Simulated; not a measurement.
# N vacancy in Si₃N₄: how the atoms around it move

An N vacancy in Si₃N₄, a crystal with space group P6₃/m: charge state +2, in a supercell of 83 atoms whose total spin moment was set to 1 μB. The atoms were relaxed with PBEsol.

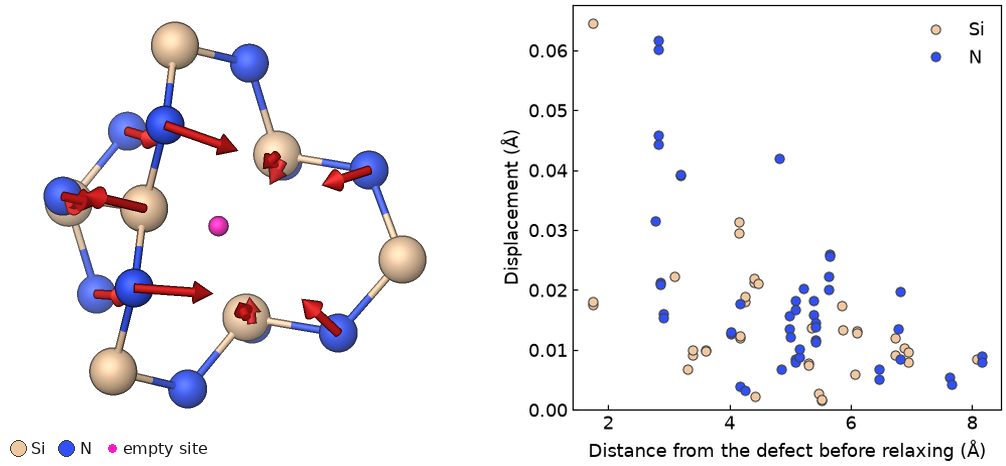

Left: the surroundings of the defect before relaxing, with arrows 23 times as long as the displacements. Right: how far each atom moves.

The nearest neighbours of the empty site are three Si. Their distance from it grows from 1.74 to 1.75 Å on average. They don't all do so alike: afterwards they lie between 1.73 and 1.81 Å away. The largest displacement is 0.06 Å; beyond 3.8 Å, half the shortest distance between a defect and its periodic image, no atom moves by more than 0.05 Å.

Cost of the run (relaxation of atoms, PBEsol, spin-polarised, Si36N47, 83 atoms, charge +2, k-mesh 1×1×1, cutoff 420 eV): 3.5 min of wall time on 4 threads of Arm Neoverse V1, shared host.
